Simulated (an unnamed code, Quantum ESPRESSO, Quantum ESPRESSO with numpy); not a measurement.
# KI: band edges in two programs, part 2 of 4

Aim: do two plane-wave programs agree on the gap, masses and deformation potentials of KI?

Quantum ESPRESSO 7.5 and the unnamed code; DFT LDA, scalar-relativistic, plane waves, PseudoDojo norm-conserving pseudopotentials.

So far, gap on the ground-state mesh (eV): step 2 (ground state, Quantum ESPRESSO) 3.32.

### 3. Bands over the whole zone, Quantum ESPRESSO

A mesh of 16×16×16 points at fixed density shows where the extrema lie and feeds the interpolation.

nscf.in reads:

```
&control
  verbosity = 'high'
   calculation = 'nscf'
   prefix = 'x'
   outdir = './tmp'
   pseudo_dir = './pseudo'
/
&system
  nbnd = 16
   ibrav = 0
   nat = 2
   ntyp = 2
   ecutwfc = 72.0
   occupations = 'fixed'
/
&electrons
  diago_full_acc = .true.
  diago_thr_init = 1.0d-9
   conv_thr = 1.0d-12
   mixing_beta = 0.7
   electron_maxstep = 100
/
ATOMIC_SPECIES
 K      39.0983  K.upf
 I     126.9045  I.upf
CELL_PARAMETERS angstrom
     4.120998031    0.000000000    0.000000000
     0.000000000    4.120998031    0.000000000
     0.000000000    0.000000000    4.120998031
ATOMIC_POSITIONS crystal
 K      0.000000000   0.000000000   0.000000000
 I      0.500000000   0.500000000   0.500000000
K_POINTS automatic
 16 16 16 0 0 0
```

Run with:

```console
OMP_NUM_THREADS=1 mpirun -n 4 pw.x -nk 4 -in nscf.in > nscf.out
```

Log:

```text
[banner, memory and clock lines left out]
Program PWSCF v.7.5

     Atomic positions and unit cell read from directory:
     ./tmp/x.save/

     Message from routine setup:
     using ibrav=0 with symmetry is DISCOURAGED, use correct ibrav instead

     G-vector sticks info

     bravais-lattice index     =            0
     lattice parameter (alat)  =       7.7876  a.u.
     unit-cell volume          =     472.2846 (a.u.)^3
     number of atoms/cell      =            2
     number of atomic types    =            2
     number of electrons       =        16.00
     number of Kohn-Sham states=           16
     kinetic-energy cutoff     =      72.0000  Ry
     charge density cutoff     =     288.0000  Ry
     Exchange-correlation= SLA  PW   NOGX NOGC
                           (   1   4   0   0   0   0   0)

     celldm(1)=   7.787558  celldm(2)=   0.000000  celldm(3)=   0.000000
     celldm(4)=   0.000000  celldm(5)=   0.000000  celldm(6)=   0.000000

     crystal axes: (cart. coord. in units of alat)
               a(1) = (   1.000000   0.000000   0.000000 )
               a(2) = (   0.000000   1.000000   0.000000 )
               a(3) = (   0.000000   0.000000   1.000000 )

     reciprocal axes: (cart. coord. in units 2 pi/alat)
               b(1) = (  1.000000  0.000000  0.000000 )
               b(2) = (  0.000000  1.000000  0.000000 )
               b(3) = (  0.000000  0.000000  1.000000 )

     PseudoPot. # 1 for K  read from file:
     ./pseudo/K.upf
     Pseudo is Norm-conserving + core correction, Zval =  9.0
     Using radial grid of 2170 points,  6 beta functions with:
                l(1) =   0
                l(2) =   0
                l(3) =   1
                l(4) =   1
                l(5) =   2
                l(6) =   2

     PseudoPot. # 2 for I  read from file:
     ./pseudo/I.upf
     Pseudo is Norm-conserving + core correction, Zval =  7.0
     Using radial grid of 1182 points,  6 beta functions with:
                l(1) =   0
                l(2) =   0
                l(3) =   1
                l(4) =   1
                l(5) =   2
                l(6) =   2

     atomic species   valence    mass     pseudopotential
     K                 9.00    39.09830     K ( 1.00)
     I                 7.00   126.90450     I ( 1.00)

     48 Sym. Ops., with inversion, found

   Cartesian axes

     site n.     atom                  positions (alat units)
         1        K      tau(   1) = (   0.0000000   0.0000000   0.0000000  )
         2        I      tau(   2) = (   0.5000000   0.5000000   0.5000000  )

   Crystallographic axes

     site n.     atom                  positions (cryst. coord.)
         1        K      tau(   1) = (  0.0000000  0.0000000  0.0000000  )
         2        I      tau(   2) = (  0.5000000  0.5000000  0.5000000  )

     number of k points=   165
                       cart. coord. in units 2pi/alat
        k(    1) = (   0.0000000   0.0000000   0.0000000), wk =   0.0004883
        k(    2) = (   0.0000000   0.0000000   0.0625000), wk =   0.0029297
        k(    3) = (   0.0000000   0.0000000   0.1250000), wk =   0.0029297
        k(    4) = (   0.0000000   0.0000000   0.1875000), wk =   0.0029297
        k(    5) = (   0.0000000   0.0000000   0.2500000), wk =   0.0029297
        k(    6) = (   0.0000000   0.0000000   0.3125000), wk =   0.0029297
        [...]

                       cryst. coord.
        k(    1) = (   0.0000000   0.0000000   0.0000000), wk =   0.0004883
        k(    2) = (   0.0000000   0.0000000   0.0625000), wk =   0.0029297
        k(    3) = (   0.0000000   0.0000000   0.1250000), wk =   0.0029297
        k(    4) = (   0.0000000   0.0000000   0.1875000), wk =   0.0029297
        k(    5) = (   0.0000000   0.0000000   0.2500000), wk =   0.0029297
        k(    6) = (   0.0000000   0.0000000   0.3125000), wk =   0.0029297
        [...]

     Dense  grid:    39007 G-vectors     FFT dimensions: (  45,  45,  45)

     The potential is recalculated from file :
     ./tmp/x.save/charge-density

     Starting wfcs are    9 randomized atomic wfcs +    7 random wfcs

     Band Structure Calculation
     Davidson diagonalization with overlap

     Computing kpt #:     1  of    42 on this pool

     Computing kpt #:     2  of    42 on this pool

     Computing kpt #:     3  of    42 on this pool

     Computing kpt #:     4  of    42 on this pool

     Computing kpt #:     5  of    42 on this pool

     Computing kpt #:     6  of    42 on this pool

     Computing kpt #:     7  of    42 on this pool

     Computing kpt #:     8  of    42 on this pool

     Computing kpt #:     9  of    42 on this pool

     Computing kpt #:    10  of    42 on this pool

     Computing kpt #:    11  of    42 on this pool

     Computing kpt #:    12  of    42 on this pool

     Computing kpt #:    13  of    42 on this pool

     Computing kpt #:    14  of    42 on this pool

     Computing kpt #:    15  of    42 on this pool

     Computing kpt #:    16  of    42 on this pool

[...]
Computing kpt #:    35  of    42 on this pool

     Computing kpt #:    36  of    42 on this pool

     Computing kpt #:    37  of    42 on this pool

     Computing kpt #:    38  of    42 on this pool

     Computing kpt #:    39  of    42 on this pool

     Computing kpt #:    40  of    42 on this pool

     Computing kpt #:    41  of    42 on this pool

     Computing kpt #:    42  of    42 on this pool

     ethr =  1.00E-09,  avg # of iterations = 52.4

     End of band structure calculation

          k = 0.0000 0.0000 0.0000 (  4945 PWs)   bands (ev):

   -25.2511  -8.9003  -8.9003  -8.9003  -7.8987   3.2881   3.2881   3.2881
     7.0461   8.0068   8.0068  12.0849  12.0849  12.0849  14.4230  14.4230

          k = 0.0000 0.0000 0.0625 (  4897 PWs)   bands (ev):

   -25.2507  -8.9181  -8.8995  -8.8995  -7.8748   3.1394   3.2901   3.2901
     7.1680   8.0374   8.1313  12.0682  12.0682  12.1022  14.2227  14.4765

          k = 0.0000 0.0000 0.1250 (  4885 PWs)   bands (ev):

   -25.2497  -8.9652  -8.8973  -8.8973  -7.8098   2.7697   3.2959   3.2959
     7.4439   8.1292   8.5101  12.0273  12.0273  12.1527  13.7335  14.6368

          k = 0.0000 0.0000 0.1875 (  4877 PWs)   bands (ev):

   -25.2482  -9.0286  -8.8940  -8.8940  -7.7187   2.3108   3.3045   3.3045
     7.7671   8.2811   9.0920  11.9852  11.9852  12.2322  13.1206  14.8828

     [... levels at further points cut ...]
          k =-0.5000-0.5000-0.5000 (  4776 PWs)   bands (ev):

   -25.2251  -9.0043  -9.0043  -9.0043  -7.1797   1.6366   1.6366   1.6366
     9.2184   9.2184   9.2184  12.8075  12.8075  12.8075  13.3417  13.7690

     highest occupied, lowest unoccupied level (ev):     3.7277    7.0461

     XML data file, pseudopotentials, collected wavefunctions
```

Hardware: 4 MPI ranks of Arm Neoverse V1, shared host.

This step gave:

```yaml
gap_on_the_band_mesh: 3.318 eV
```

### 4. Effective masses, Quantum ESPRESSO

Central differences along 13 directions give the curvature at each extremum. Two step lengths are used, which the caption names.

bands.in, as its differences from nscf.in of step 3:

```diff
@@ -2,3 +2,3 @@
   verbosity = 'high'
-   calculation = 'nscf'
+   calculation = 'bands'
    prefix = 'x'
@@ -32,3 +32,12 @@
  I      0.500000000   0.500000000   0.500000000
-K_POINTS automatic
- 16 16 16 0 0 0
+K_POINTS crystal
+ 159
+   0.000000000  0.000000000  0.000000000 1
+   0.005247018  0.000000000  0.000000000 1
+   0.000000000  0.005247018  0.000000000 1
+   0.000000000  0.000000000  0.005247018 1
+   0.003710202  0.003710202  0.000000000 1
+   0.003710202 -0.003710202  0.000000000 1
+   0.003710202  0.000000000  0.003710202 1
+   0.003710202  0.000000000 -0.003710202 1
+      [... 151 more points cut here ...]
```

Run with:

```console
OMP_NUM_THREADS=1 mpirun -n 4 pw.x -nk 4 -in bands.in > bands.out
```

Log:

```text
[banner, memory and clock lines left out]
Program PWSCF v.7.5

     Atomic positions and unit cell read from directory:
     ./tmp/x.save/

     Message from routine setup:
     using ibrav=0 with symmetry is DISCOURAGED, use correct ibrav instead

     G-vector sticks info

     bravais-lattice index     =            0
     lattice parameter (alat)  =       7.7876  a.u.
     unit-cell volume          =     472.2846 (a.u.)^3
     number of atoms/cell      =            2
     number of atomic types    =            2
     number of electrons       =        16.00
     number of Kohn-Sham states=           16
     kinetic-energy cutoff     =      72.0000  Ry
     charge density cutoff     =     288.0000  Ry
     Exchange-correlation= SLA  PW   NOGX NOGC
                           (   1   4   0   0   0   0   0)

     celldm(1)=   7.787558  celldm(2)=   0.000000  celldm(3)=   0.000000
     celldm(4)=   0.000000  celldm(5)=   0.000000  celldm(6)=   0.000000

     crystal axes: (cart. coord. in units of alat)
               a(1) = (   1.000000   0.000000   0.000000 )
               a(2) = (   0.000000   1.000000   0.000000 )
               a(3) = (   0.000000   0.000000   1.000000 )

     reciprocal axes: (cart. coord. in units 2 pi/alat)
               b(1) = (  1.000000  0.000000  0.000000 )
               b(2) = (  0.000000  1.000000  0.000000 )
               b(3) = (  0.000000  0.000000  1.000000 )

     PseudoPot. # 1 for K  read from file:
     ./pseudo/K.upf
     Pseudo is Norm-conserving + core correction, Zval =  9.0
     Using radial grid of 2170 points,  6 beta functions with:
                l(1) =   0
                l(2) =   0
                l(3) =   1
                l(4) =   1
                l(5) =   2
                l(6) =   2

     PseudoPot. # 2 for I  read from file:
     ./pseudo/I.upf
     Pseudo is Norm-conserving + core correction, Zval =  7.0
     Using radial grid of 1182 points,  6 beta functions with:
                l(1) =   0
                l(2) =   0
                l(3) =   1
                l(4) =   1
                l(5) =   2
                l(6) =   2

     atomic species   valence    mass     pseudopotential
     K                 9.00    39.09830     K ( 1.00)
     I                 7.00   126.90450     I ( 1.00)

     48 Sym. Ops., with inversion, found

   Cartesian axes

     site n.     atom                  positions (alat units)
         1        K      tau(   1) = (   0.0000000   0.0000000   0.0000000  )
         2        I      tau(   2) = (   0.5000000   0.5000000   0.5000000  )

   Crystallographic axes

     site n.     atom                  positions (cryst. coord.)
         1        K      tau(   1) = (  0.0000000  0.0000000  0.0000000  )
         2        I      tau(   2) = (  0.5000000  0.5000000  0.5000000  )

     number of k points=   159
                       cart. coord. in units 2pi/alat
        k(    1) = (   0.0000000   0.0000000   0.0000000), wk =   0.0125786
        k(    2) = (   0.0052470   0.0000000   0.0000000), wk =   0.0125786
        k(    3) = (   0.0000000   0.0052470   0.0000000), wk =   0.0125786
        k(    4) = (   0.0000000   0.0000000   0.0052470), wk =   0.0125786
        k(    5) = (   0.0037102   0.0037102   0.0000000), wk =   0.0125786
        k(    6) = (   0.0037102  -0.0037102   0.0000000), wk =   0.0125786
        [...]

                       cryst. coord.
        k(    1) = (   0.0000000   0.0000000   0.0000000), wk =   0.0125786
        k(    2) = (   0.0052470   0.0000000   0.0000000), wk =   0.0125786
        k(    3) = (   0.0000000   0.0052470   0.0000000), wk =   0.0125786
        k(    4) = (   0.0000000   0.0000000   0.0052470), wk =   0.0125786
        k(    5) = (   0.0037102   0.0037102   0.0000000), wk =   0.0125786
        k(    6) = (   0.0037102  -0.0037102   0.0000000), wk =   0.0125786
        [...]

     Dense  grid:    39007 G-vectors     FFT dimensions: (  45,  45,  45)

     The potential is recalculated from file :
     ./tmp/x.save/charge-density

     Starting wfcs are    9 randomized atomic wfcs +    7 random wfcs

     Band Structure Calculation
     Davidson diagonalization with overlap

     Computing kpt #:     1  of    40 on this pool

     Computing kpt #:     2  of    40 on this pool

     Computing kpt #:     3  of    40 on this pool

     Computing kpt #:     4  of    40 on this pool

     Computing kpt #:     5  of    40 on this pool

     Computing kpt #:     6  of    40 on this pool

     Computing kpt #:     7  of    40 on this pool

     Computing kpt #:     8  of    40 on this pool

     Computing kpt #:     9  of    40 on this pool

     Computing kpt #:    10  of    40 on this pool

     Computing kpt #:    11  of    40 on this pool

     Computing kpt #:    12  of    40 on this pool

     Computing kpt #:    13  of    40 on this pool

     Computing kpt #:    14  of    40 on this pool

     Computing kpt #:    15  of    40 on this pool

     Computing kpt #:    16  of    40 on this pool

[...]
Computing kpt #:    33  of    40 on this pool

     Computing kpt #:    34  of    40 on this pool

     Computing kpt #:    35  of    40 on this pool

     Computing kpt #:    36  of    40 on this pool

     Computing kpt #:    37  of    40 on this pool

     Computing kpt #:    38  of    40 on this pool

     Computing kpt #:    39  of    40 on this pool

     Computing kpt #:    40  of    40 on this pool

     ethr =  1.00E-09,  avg # of iterations = 41.4

     End of band structure calculation

          k = 0.0000 0.0000 0.0000 (  4945 PWs)   bands (ev):

   -25.2511  -8.9003  -8.9003  -8.9003  -7.8987   3.2881   3.2881   3.2881
     7.0461   8.0068   8.0068  12.0849  12.0849  12.0849  14.4230  14.4230

          k = 0.0052 0.0000 0.0000 (  4945 PWs)   bands (ev):

   -25.2511  -8.9004  -8.9003  -8.9003  -7.8985   3.2870   3.2881   3.2881
     7.0471   8.0070   8.0076  12.0848  12.0848  12.0850  14.4215  14.4234

          k = 0.0000 0.0052 0.0000 (  4945 PWs)   bands (ev):

   -25.2511  -8.9004  -8.9003  -8.9003  -7.8985   3.2870   3.2881   3.2881
     7.0471   8.0070   8.0076  12.0848  12.0848  12.0850  14.4215  14.4234

          k = 0.0000 0.0000 0.0052 (  4945 PWs)   bands (ev):

   -25.2511  -8.9004  -8.9003  -8.9003  -7.8985   3.2870   3.2881   3.2881
     7.0471   8.0070   8.0076  12.0848  12.0848  12.0850  14.4215  14.4234

     [... levels at further points cut ...]
          k = 0.0303-0.5303-0.5303 (  4844 PWs)   bands (ev):

   -25.2334  -9.0422  -9.0386  -8.8667  -7.4207   1.6514   1.6639   3.6917
     7.3073   9.2945  10.3031  10.3279  12.8740  12.9704  13.5165  13.8019

     XML data file, pseudopotentials, collected wavefunctions
```

Numbers from this step:

* gap: 3.318 eV
* least direct gap at the extrema: 3.527 eV

Principal masses from central differences at 0.008 and 0.03 1/Å; none where several bands meet, where no mass tensor could be fitted or where the gap at the point is too small for a parabola; 0.04 and 0.08 1/Å away from Γ, extrapolated to zero step, since the plane-wave count jumps with k. Band extrema:

| band | point | k1 | k2 | k3 | valleys in the zone | degeneracy | E - E_VBM (eV) | direct gap there (eV) | m1 (m_e) | m2 (m_e) | m3 (m_e) | DOS mass of one valley (m_e) | conductivity mass (m_e) | non-parabolicity (1/eV) |
| --- | --- | --- | --- | --- | --- | --- | --- | --- | --- | --- | --- | --- | --- | --- |
| conduction | Γ | 0 | 0 | 0 | 1 | 1 | 3.318 | 3.758 | 0.261 | 0.261 | 0.261 | 0.261 | 0.261 | - |
| conduction | M | 0 | 0.5 | 0.5 | 3 | 1 | 3.527 | 3.527 | 0.404 | 0.404 | 0.646 | 0.472 | 0.461 | - |
| valence | M | 0 | 0.5 | 0.5 | 3 | 1 | 0 | 3.527 | 0.285 | 2.04 | 2.04 | 1.06 | 0.668 | - |

Cartesian directions of the cell. Directional masses, by row:

| band | point | branch from the edge | offset from the edge (eV) | m along 100 (m_e) | m along 010 (m_e) | m along 001 (m_e) | m along 110 (m_e) | m along 101 (m_e) | m along 011 (m_e) | m along 111 (m_e) |
| --- | --- | --- | --- | --- | --- | --- | --- | --- | --- | --- |
| conduction | Γ | 1 | 0 | 0.261 | 0.261 | 0.261 | 0.261 | 0.261 | 0.261 | 0.261 |
| conduction | M | 1 | 0 | 0.646 | 0.404 | 0.404 | 0.497 | 0.497 | 0.404 | 0.461 |
| valence | M | 1 | 0 | 0.285 | 2.04 | 2.04 | 0.5 | 0.5 | 2.04 | 0.668 |

The refined gap is 3.318 eV, within a few meV of the value on the ground-state mesh. Spin–orbit coupling is left out, and with these heavy atoms it can move the edges and change the masses.

### 5. Transport from the interpolated bands, Quantum ESPRESSO

Boltzmann transport with one relaxation time: doping only moves the chemical potential, and τ drops out of the Seebeck and Hall coefficients.

This step: DFT LDA, scalar-relativistic, plane waves, PseudoDojo norm-conserving pseudopotentials (Quantum ESPRESSO with numpy post-processing).

This step gave:

```
hole density-of-states mass at 300 K     : 2.32 m_e, all valleys
electron density-of-states mass at 300 K : 0.267 m_e, all valleys; rough where light
gap used                                 : 3.318 eV
```

Mean of the diagonal. Table of Seebeck coefficient by n-type doping:

| n-type doping (cm^-3) | 300 K (μV/K) | 600 K (μV/K) | 900 K (μV/K) |
| --- | --- | --- | --- |
| 1.0e17 | -521 | -647 | -753 |
| 1.0e18 | -325 | -450 | -556 |
| 3.0e18 | -235 | -358 | -462 |
| 1.0e19 | -147 | -265 | -364 |
| 3.0e19 | -90.3 | -196 | -283 |
| 1.0e20 | -80.5 | -150 | -210 |
| 3.0e20 | -61.5 | -111 | -152 |
| 1.0e21 | -32.3 | -63.4 | -91.9 |

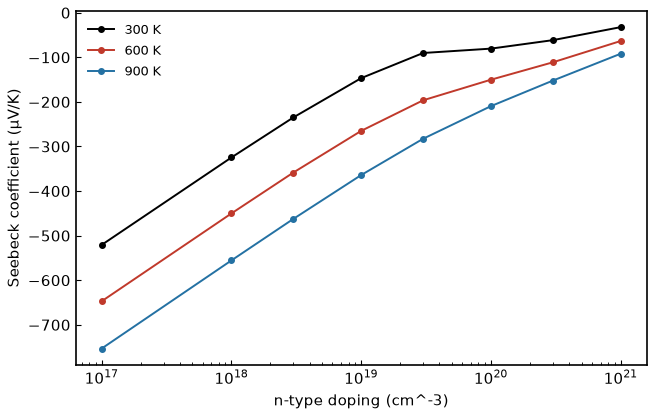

Seebeck coefficient against n-type doping.

Mean of the diagonal. The Seebeck coefficient by p-type doping:

| p-type doping (cm^-3) | 300 K (μV/K) | 600 K (μV/K) | 900 K (μV/K) |
| --- | --- | --- | --- |
| 1.0e17 | 802 | 906 | 977 |
| 1.0e18 | 604 | 708 | 778 |
| 3.0e18 | 509 | 613 | 684 |
| 1.0e19 | 406 | 510 | 580 |
| 3.0e19 | 314 | 416 | 486 |
| 1.0e20 | 217 | 315 | 384 |
| 3.0e20 | 139 | 228 | 294 |
| 1.0e21 | 77.2 | 148 | 205 |

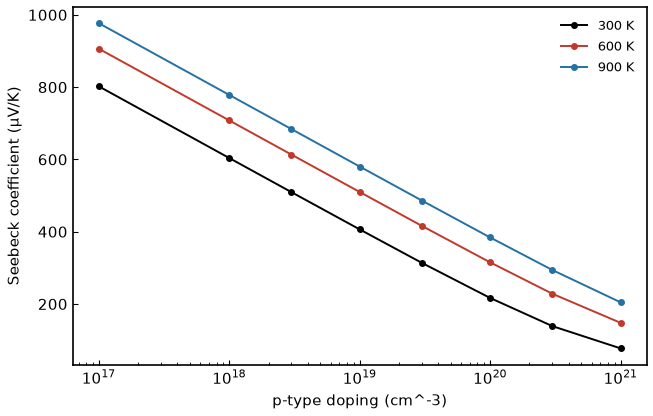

Seebeck coefficient, plotted against p-type doping.

Settings: bands on 16×16×16 points, 1115 star functions (5 a point), sums on 96×96×96; no shift of the gap.

The thermal density-of-states mass of electrons, 0.27 mₑ, agrees with 0.26 mₑ from the curvature and the valley count.

(Continued in part 3 of 4.)

[Launcher and loader lines and one remark on files are left out of these logs.]

[Logs are printed without paths, hosts, clocks, repeated set-up lines and the standing remarks that a program may print on its own settings, such as how far it seeks lower states.]

[Hosts, paths, dates, database ids (printed as entryN), source tags and the programs' standing remarks are cut or masked in the printed files.]
